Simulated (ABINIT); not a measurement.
# Bands of PbF₂ along high-symmetry lines

Fluorocronite (PbF₂) in the cubic space group Fm3̄m, with a = 5.927 Å. The bands below were computed with LDA in ABINIT (a plane-wave cutoff of 980 eV). Dots are the computed points. Zero is the top of the valence band.

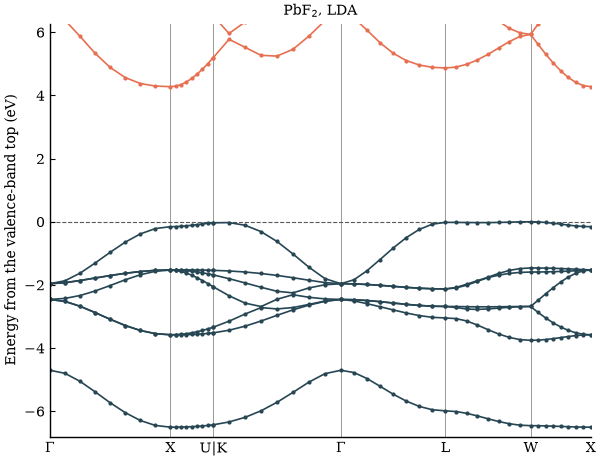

On the lines shown, the highest filled state is at W, the lowest empty one at X. The gap between them is 4.28 eV and indirect; the smallest vertical gap is 4.43 eV, at X. The uppermost set of filled bands, six in number, spans 3.8 eV on these lines. A gap of 0.9 eV parts them from the next set. LDA as a rule gives too small a gap, so the measured one is probably larger. Spin–orbit coupling is left out; with Pb in the crystal it would split and shift some of these bands, gaps included.

| point | highest filled (eV) | lowest empty (eV) | difference (eV) |
| --- | --- | --- | --- |
| Γ | −1.96 | 6.62 | 8.58 |
| X | −0.16 | 4.28 | 4.43 |
| U | −0.03 | 5.19 | 5.22 |
| K | −0.03 | 5.19 | 5.22 |
| L | −0.02 | 4.87 | 4.89 |
| W | 0.00 | 5.93 | 5.93 |

Some of these levels lie outside the frame of the plot.

Wall times in the study that this comes from, which may hold more runs than are used here (ABINIT, LDA, PbF2, 3 atoms, cutoff 36 Ha), all on 4 MPI ranks of Arm Neoverse V1, shared host:

| run | k-mesh | wall time |
| --- | --- | --- |
| SCF | 6×6×6 | 18 s |
| bands | – | 22 s |

Each time is that of one step. Some steps read the files of earlier runs, which need not all be listed here.
